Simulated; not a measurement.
**Geometry relaxation, with input and output: Cs6Cd2Br9F (part 1 of 3)**

- system: Cs6Cd2Br9F (I4/m, 18 atoms in the cell)
- method: DFT, PBE, plane-wave PAW, default files, scalar-relativistic, no spin polarisation

The structure is a cell in which some sites were substituted by a generator. It belongs to a series of runs on one base structure; here: atom 17 (Br) replaced by F, ions relaxed.

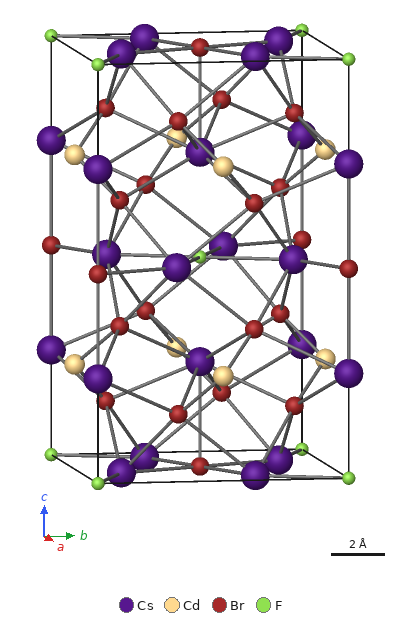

**Figure 1.** The starting structure (ball-and-stick view of the cell 2 times as large as that of the calculation, set on its symmetry axes, seen slightly off an axis).

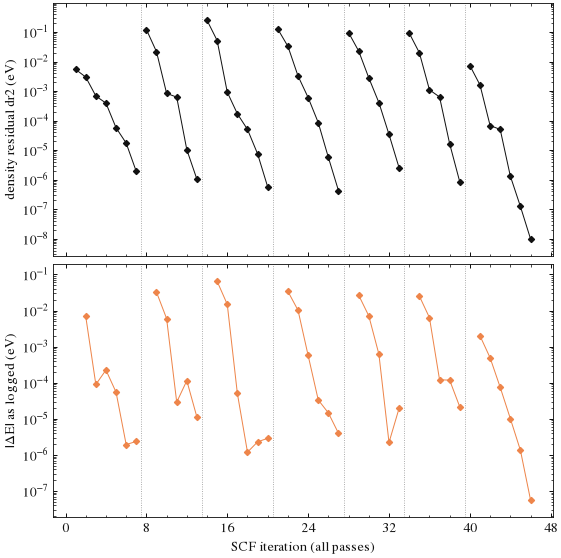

**Figure 2.** Convergence of the self-consistent field: density residual dr2 and size of the energy change against the SCF iteration. The dotted lines part the SCF passes of the relaxation: geometry steps, rejected trials and re-solves on a re-selected basis. The 7 passes take 6 to 7 iterations each, 46 in all.

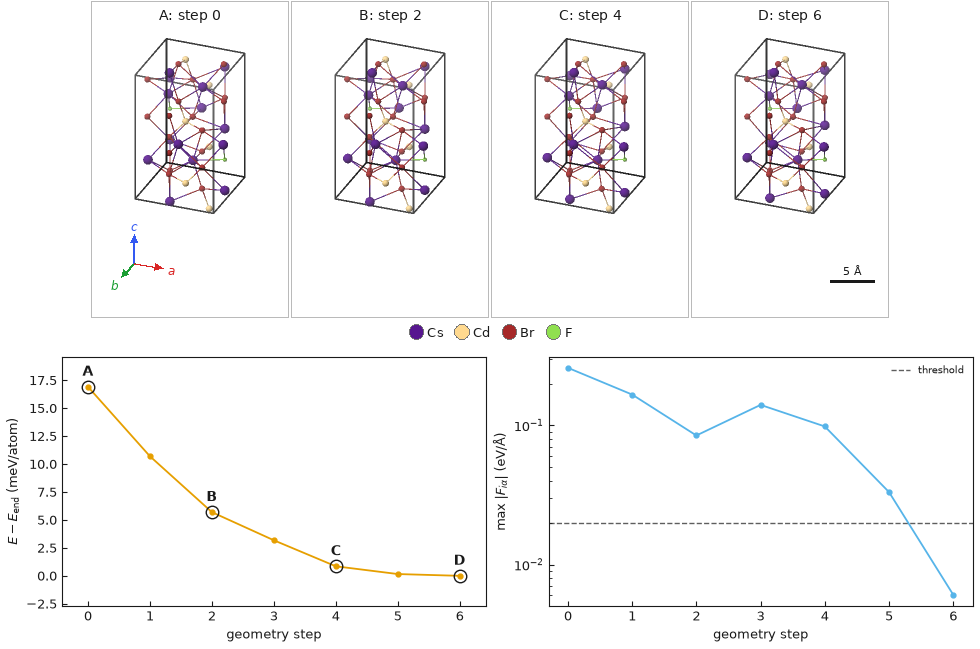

**Figure 3.** Frames of the relaxation (ball-and-stick view of the cell 2 times as large as that of the calculation, set on its symmetry axes (origin shifted), seen at an oblique angle) above the curves, on which the letters mark them (the first geometry is step 0 here and step 1 in the log).

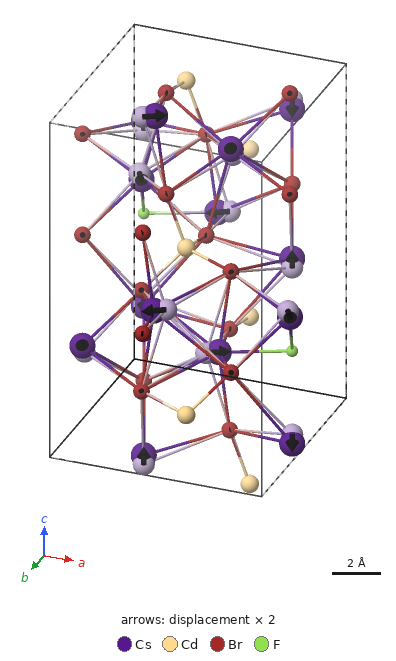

**Figure 4.** Start (faint) and end (solid) with the displacements as black arrows, magnified 2 times (ball-and-stick view of the cell 2 times as large as that of the calculation, set on its symmetry axes (origin shifted), seen at an oblique angle). The largest moves, 0.54 Å, are those of Cs1, Cs2, Cs3 and Cs4. Largest moves by element: Cs 0.54 Å, Br 0.04 Å. Cd and F stay in place. The cell doesn't change. Among the contacts that change: Cs1–F17 3.642 → 3.105 Å, Cs1–Br18 3.642 → 4.101 Å, Cs5–Br18 3.993 → 3.567 Å, Cs1–Br11 3.829 → 4.195 Å. Among the angles that change: Cs2–Br14–Cs3 88.5° → 75.2°, Cs2–Br14–Cs4 88.5° → 97.3°, Cs2–Br14–Cd7 174.9° → 167.7°. The space group stays I4/m (No. 87). After 6 geometry steps the energy has fallen by 16.9 meV per atom. Largest force component: 0.26 eV/Å at the start, 0.0061 eV/Å at the end. (Atoms are counted from 1 in the order of the input.)

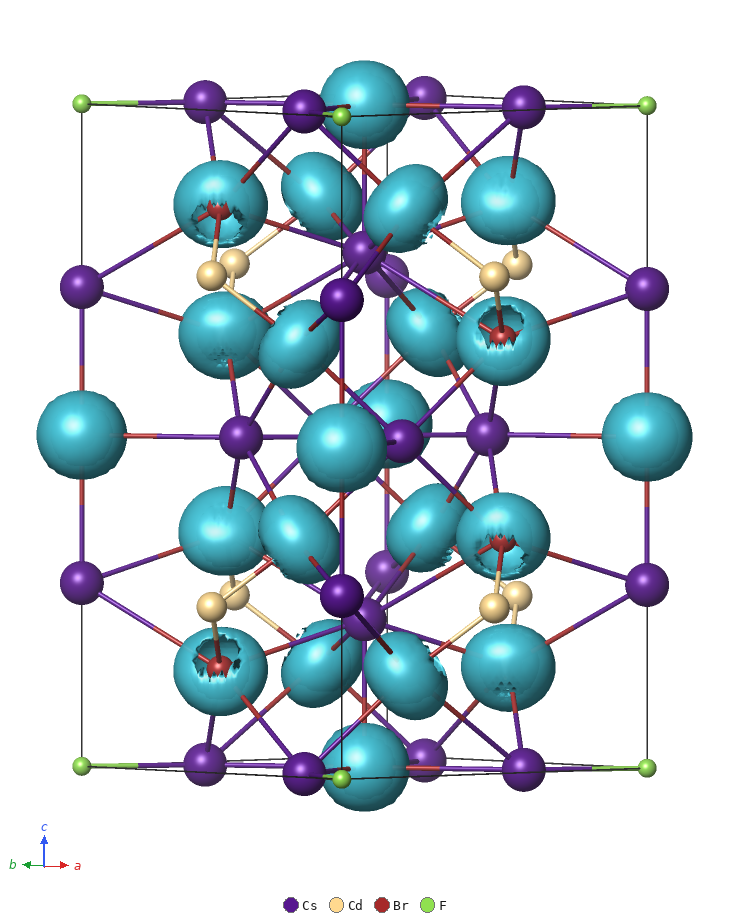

**Figure 5.** Isosurface of the ELF at 0.85 (cyan), seen at an oblique angle. Only the valence region is drawn (cores and ρ < 0.01 e/Å³ removed). Sticks mark near contacts. The outline is the cell set on symmetry axes. Along the contacts the grid gives the following. Cd–Br (2.61 Å): the ELF peaks at about 0.85 in the valence shell of Br, 0.8 Å from its nucleus, and drops to about 0.15 between the two atoms. Core electrons are frozen (PAW), so the fields are smoothed inside the atomic spheres.

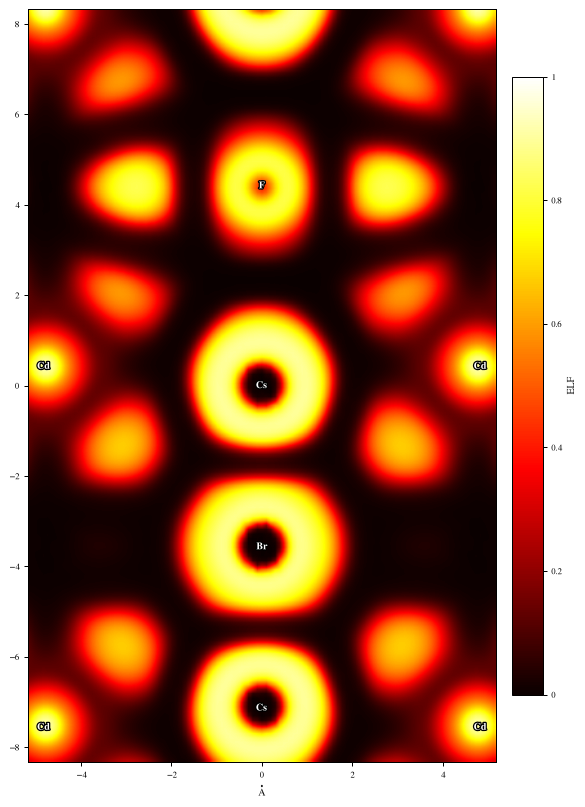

**Figure 6.** Electron localisation function on the (100) plane of the conventional cell. Atoms in the plane: Cs, Cd, F and Br. Cs–Br (3.57 Å): the ELF is about 0.05 at the midpoint, which marks a largely ionic contact. The strong features right at Cs and Cd lie inside the PAW spheres (semicore, d or f shells) and say nothing about bonding.

The input and output of the run follow.

Input
```yaml
crystal:
  lattice:
    - [-4.82907017, 4.82907017, 7.98557839]
    - [4.82907017, -4.82907017, 7.98557839]
    - [4.82907017, 4.82907017, -7.98557839]
  atoms:
    - { symbol: Cs, position: [0.1571939648, 0.6571939648, 0.8143879296] }
    - { symbol: Cs, position: [0.8428060352, 0.3428060352, 0.1856120704] }
    - { symbol: Cs, position: [0.6571939648, 0.8428060352, 0.5] }
    - { symbol: Cs, position: [0.3428060352, 0.1571939648, 0.5] }
    - { symbol: Cs, position: [0.75, 0.75, 0.0] }
    - { symbol: Cs, position: [0.25, 0.25, 0.0] }
    - { symbol: Cd, position: [0.25, 0.75, 0.5] }
    - { symbol: Cd, position: [0.75, 0.25, 0.5] }
    - { symbol: Br, position: [0.8019091301, 0.3019091301, 0.8029124756] }
    - { symbol: Br, position: [0.4989966545, 0.9989966545, 0.1970875244] }
    - { symbol: Br, position: [0.3019091301, 0.4989966545, 0.5] }
    - { symbol: Br, position: [0.9989966545, 0.8019091301, 0.5] }
    - { symbol: Br, position: [0.1980908699, 0.6980908699, 0.1970875244] }
    - { symbol: Br, position: [0.5010033455, 0.0010033455, 0.8029124756] }
    - { symbol: Br, position: [0.6980908699, 0.5010033455, 0.5] }
    - { symbol: Br, position: [0.0010033455, 0.1980908699, 0.5] }
    - { symbol: F, position: [0.0, 0.0, 0.0] }
    - { symbol: Br, position: [0.5, 0.5, 0.0] }
kpoints:
  mp_grid: { grid: [3, 3, 3] }
scf:
  occupations: { method: fermi_dirac, width: 0.02 }
hamiltonian:
  xc: pbe
  pseudopotentials: { kind: paw }
output:
  forces: true
  stress: true
  populations: true
  efg:
    quadrupole_moments_barn: { Cs: -0.00343, Br: 0.2579 }
    contact_densities: true
  write_density: true
  write_potential: true
  elf: true
  volumetric_format: npy
relax:
  f_tol: 0.02
  max_steps: 60
```

Command:
```bash
dft run input.yaml --threads 2 --pin off --max-ram 5120MiB --backend cpu --events-out ev --progress --plain --runs-dir out
```

What the program printed
```
Warning: output.stress: scf.convergence.dr2_threshold = 1e-7 eV (the SCF's general default) is looser than the 1.8e-9 eV advised for a printed stress (1e-10 eV for each atom of the cell: 18). What an SCF threshold leaves in a stress goes as its square root, and in the free energy as the threshold itself, and one threshold admits the most on a small cell: of the crystals measured, under no hybrid functional and no lock of the moments, on runs that ended without the residual-converged pass, on stresses that held no estimate of that error, the worst erred by over 100 MPa in a component at 1e-7 eV an atom and by under 5 at 1e-10. Every solve of this run answers to scf.convergence.dr2_threshold, and the tensor of one is reported: a single SCF on the reported geometry and on this run's grids (its basis.xc_grid and basis.ecutrho_ratio typed), with scf.convergence.dr2_threshold at 1.8e-9 eV or tighter, prints it and tightens no other solve. Else set scf.convergence.dr2_threshold to 1.8e-9 eV or tighter. The threshold is an SCF's pass mark: one that does not reach it within its budget of iterations ends unconverged, or closes short of it on a stop that the run arms, and scf.convergence.dr2_threshold's page says what that costs each kind of run
Cd, Cs: output.efg is read without spin–orbit coupling, which moves field gradients at and beside such atoms by some per cent and up to a factor of two; PAW files take it under magnetization.noncollinear and magnetization.spin_orbit
Engine: dft, aarch64-unknown-linux-gnu
Pseudopotentials: kind: paw
Pseudopotential: Cs, paw, valence charge 9, recommended cutoff 420 eV (normal), Cs.paw
Pseudopotential: Cd, paw, valence charge 20, recommended cutoff 420 eV (normal), Cd.paw
Pseudopotential: Br, paw, valence charge 7, recommended cutoff 420 eV (normal), Br.paw
Pseudopotential: F, paw, valence charge 7, recommended cutoff 420 eV (normal), F.paw
Functional definition: PBE
  parameter kappa = 0.804
  parameter beta = 0.06672455060314922
  exchange = pbe_x(kappa = kappa, mu = beta*pi^2/3)
  correlation = pbe_c(beta = beta)
Crystal: 18 atoms, lattice volume = 744.892 Å³
Basis set: ecut = 420 eV, 14543 PW (Γ), exchange–correlation on 144×144×144 points (8 copies of the dense FFT grid, shifted against one another)
Bands: 100, of which v1, the nominal top of the filled ones, is band 82 counted from 1 (81 counted from 0)
Symmetry: 8 space group operations
Space group: I4/m (ITA 87), of the structure as read, at distance tolerance 9.1e-5 Å
k-points: 6 of 27
Non-local potential: Cs, projectors of the file, l = 0: 3, l = 1: 2, l = 2: 2, l = 3: 2
Non-local potential: Cd, projectors of the file, l = 0: 3, l = 1: 2, l = 2: 2, l = 3: 1
Non-local potential: Br, projectors of the file, l = 0: 2, l = 1: 2, l = 2: 2
Non-local potential: F, projectors of the file, l = 0: 2, l = 1: 2, l = 2: 1
PAW form: soft (Blöchl's): semilocal exchange-correlation on the pseudo side does not see the compensation charge
PAW one-centre angular grid: Cs, 194 points (default); XC on 64 Gauss nodes
PAW one-centre angular grid: Cd, 590 points (default); XC on 64 Gauss nodes
PAW one-centre angular grid: Br, 110 points (default); XC on 64 Gauss nodes
PAW one-centre angular grid: F, 110 points (default); XC on 64 Gauss nodes
Initial density: superposition of atomic densities (neutral atoms: chi_scale 0, normalization atom), corrected by the library's trained network
Initial wavefunctions: pseudopotential atomic-orbital guess
Functional: x = pbe(κ = 0.804, μ = 0.2195149727645171), c = pbe(β = 0.06672455060314922)
SCF iter   1: F=—  HF=-76416.103761 eV  |F-HF|=—  |Δ(HF+E_count)|=         —  Δρ=5.29e-4  dr2=5.41e-3  ethr=1.77e-3  ⟨swp⟩=9.2  Hψ=2933  notcnv=0  defer=29
preconditioner: auto → Resta (q_TF=auto, 2.120 Å⁻¹)  ε∞=3.1  [insulator: Δε(μ)=2.373 eV  Ē_g=10.943 eV  σ=0.020 eV  W_gap=1.00  n_scr=128 (ndim 8)  ℏωp=15.7 eV  f_vac=0.080  D(μ)=0.00/eV (n_scr^D=0)  ε∞_Penn≈3.1]
SCF iter   2: F=—  HF=-76416.110661 eV  |F-HF|=—  |Δ(HF+E_count)|=   6.90e-3  Δρ=3.97e-4  dr2=2.97e-3  ethr=3.30e-6  ⟨swp⟩=3.0  Hψ=1518  notcnv=0  defer=64
SCF iter   3: F=—  HF=-76416.110751 eV  |F-HF|=—  |Δ(HF+E_count)|=   8.96e-5  Δρ=2.00e-4  dr2=6.81e-4  ethr=1.81e-6  ⟨swp⟩=2.0  Hψ=944  notcnv=0  defer=64
SCF iter   4: F=—  HF=-76416.110976 eV  |F-HF|=—  |Δ(HF+E_count)|=   2.25e-4  Δρ=2.57e-4  dr2=3.90e-4  ethr=4.15e-7  ⟨swp⟩=2.0  Hψ=944  notcnv=0  defer=64
SCF iter   5: F=—  HF=-76416.110921 eV  |F-HF|=—  |Δ(HF+E_count)|=   5.47e-5  Δρ=6.90e-5  dr2=5.71e-5  ethr=2.38e-7  ⟨swp⟩=2.0  Hψ=944  notcnv=0  defer=64
SCF iter   6: F=—  HF=-76416.110920 eV  |F-HF|=—  |Δ(HF+E_count)|=   1.94e-6  Δρ=2.85e-5  dr2=1.73e-5  ethr=3.48e-8  ⟨swp⟩=2.0  Hψ=944  notcnv=0  defer=64
SCF iter   7: F=-76416.110916 eV  HF=-76416.110917 eV  |F-HF|=9.78e-7  |Δ(HF+E_count)|=   2.36e-6  Δρ=1.00e-5  dr2=1.90e-6  ethr=6.10e-9  ⟨swp⟩=11.0  Hψ=4788  notcnv=0
SCF 1 converged in 7 iterations: F = -76416.110916 eV  dr2 = 1.90e-6
  greatest PAW one-centre occupation: 1.000 electrons in one spin orbital (limit 2), on the Cd atom at site 7 (counted from 0), in its partial waves of l = 0
relax step   1: F+E_penalty+E_count = -76416.11091620 eV  Δ(F+E_penalty+E_count) = +0.000e0 eV  max|allowed force component| = 2.596e-1 eV/Å  Δτ_max = 0.0000 Å  (7 SCF iters, dr2 threshold 1.00e-5 eV, accepted)
Initial density: handed on by an earlier stage of this run
Initial wavefunctions: those handed on with the density
iter 1 solved again at ethr=6.87e-5 eV; its pass at ethr=3.10e-3 eV (dr2=1.13e-1 eV) is discarded
SCF iter   1: F=—  HF=-76416.261423 eV  |F-HF|=—  |Δ(HF+E_count)|=         —  Δρ=2.46e-3  dr2=1.21e-1  ethr=6.87e-5  ⟨swp⟩=2.5  Hψ=1877  notcnv=0  defer=64
preconditioner: auto → Resta (q_TF=auto, 2.120 Å⁻¹)  ε∞=3.1  [insulator: Δε(μ)=2.720 eV  Ē_g=10.942 eV  σ=0.020 eV  W_gap=1.00  n_scr=128 (ndim 8)  ℏωp=15.7 eV  f_vac=0.074  D(μ)=0.00/eV (n_scr^D=0)  ε∞_Penn≈3.1]
SCF iter   2: F=—  HF=-76416.229001 eV  |F-HF|=—  |Δ(HF+E_count)|=   3.24e-2  Δρ=1.08e-3  dr2=2.15e-2  ethr=6.87e-5  ⟨swp⟩=3.0  Hψ=890  notcnv=0  defer=64
SCF iter   3: F=—  HF=-76416.222995 eV  |F-HF|=—  |Δ(HF+E_count)|=   6.01e-3  Δρ=3.67e-4  dr2=8.37e-4  ethr=1.31e-5  ⟨swp⟩=3.0  Hψ=894  notcnv=0  defer=64
SCF iter   4: F=—  HF=-76416.222966 eV  |F-HF|=—  |Δ(HF+E_count)|=   2.90e-5  Δρ=3.38e-4  dr2=6.22e-4  ethr=5.11e-7  ⟨swp⟩=3.0  Hψ=1020  notcnv=0  defer=64
SCF iter   5: F=—  HF=-76416.222852 eV  |F-HF|=—  |Δ(HF+E_count)|=   1.14e-4  Δρ=3.64e-5  dr2=1.03e-5  ethr=3.79e-7  ⟨swp⟩=2.0  Hψ=1098  notcnv=0  defer=64
SCF iter   6: F=-76416.222863 eV  HF=-76416.222863 eV  |F-HF|=2.47e-7  |Δ(HF+E_count)|=   1.11e-5  Δρ=1.15e-5  dr2=1.03e-6  ethr=2.57e-9  ⟨swp⟩=11.0  Hψ=4936  notcnv=0
SCF 2 converged in 6 iterations: F = -76416.222863 eV  dr2 = 1.03e-6
relax step   2: F+E_penalty+E_count = -76416.22286304 eV  Δ(F+E_penalty+E_count) = -1.119e-1 eV  max|allowed force component| = 1.668e-1 eV/Å  Δτ_max = 0.1157 Å  (6 SCF iters, dr2 threshold 4.21e-6 eV, accepted)
SCF iter   1: F=—  HF=-76416.392348 eV  |F-HF|=—  |Δ(HF+E_count)|=         —  Δρ=3.58e-3  dr2=2.48e-1  ethr=1.81e-3  ⟨swp⟩=4.7  Hψ=1222  notcnv=0  defer=69
preconditioner: auto → Resta (q_TF=auto, 2.120 Å⁻¹)  ε∞=3.1  [insulator: Δε(μ)=2.672 eV  Ē_g=10.942 eV  σ=0.020 eV  W_gap=1.00  n_scr=128 (ndim 8)  ℏωp=15.7 eV  f_vac=0.071  D(μ)=0.00/eV (n_scr^D=0)  ε∞_Penn≈3.1]
SCF iter   2: F=—  HF=-76416.327721 eV  |F-HF|=—  |Δ(HF+E_count)|=   6.46e-2  Δρ=1.65e-3  dr2=5.13e-2  ethr=1.51e-4  ⟨swp⟩=3.0  Hψ=977  notcnv=0  defer=69
SCF iter   3: F=—  HF=-76416.312818 eV  |F-HF|=—  |Δ(HF+E_count)|=   1.49e-2  Δρ=3.15e-4  dr2=9.19e-4  ethr=3.13e-5  ⟨swp⟩=3.8  Hψ=889  notcnv=0  defer=69
SCF iter   4: F=—  HF=-76416.312868 eV  |F-HF|=—  |Δ(HF+E_count)|=   5.04e-5  Δρ=1.22e-4  dr2=1.70e-4  ethr=5.60e-7  ⟨swp⟩=3.0  Hψ=1040  notcnv=0  defer=69
SCF iter   5: F=—  HF=-76416.312869 eV  |F-HF|=—  |Δ(HF+E_count)|=   1.19e-6  Δρ=9.52e-5  dr2=5.04e-5  ethr=1.03e-7  ⟨swp⟩=2.0  Hψ=939  notcnv=0  defer=69
SCF iter   6: F=—  HF=-76416.312867 eV  |F-HF|=—  |Δ(HF+E_count)|=   2.30e-6  Δρ=3.80e-5  dr2=7.49e-6  ethr=3.07e-8  ⟨swp⟩=2.0  Hψ=934  notcnv=0  defer=69
SCF iter   7: F=-76416.312870 eV  HF=-76416.312870 eV  |F-HF|=3.95e-7  |Δ(HF+E_count)|=   2.89e-6  Δρ=9.13e-6  dr2=5.69e-7  ethr=1.06e-9  ⟨swp⟩=10.2  Hψ=4714  notcnv=0
SCF 3 converged in 7 iterations: F = -76416.312870 eV  dr2 = 5.69e-7
relax step   3: F+E_penalty+E_count = -76416.31287044 eV  Δ(F+E_penalty+E_count) = -9.001e-2 eV  max|allowed force component| = 8.476e-2 eV/Å  Δτ_max = 0.1948 Å  (7 SCF iters, dr2 threshold 1.74e-6 eV, accepted)
```

The run behind this (18 atoms in its input) took 2.3 min on 2 threads of Arm Neoverse V1, with a peak memory of 1.5 GiB. The host was shared with other jobs. The program was a development build.
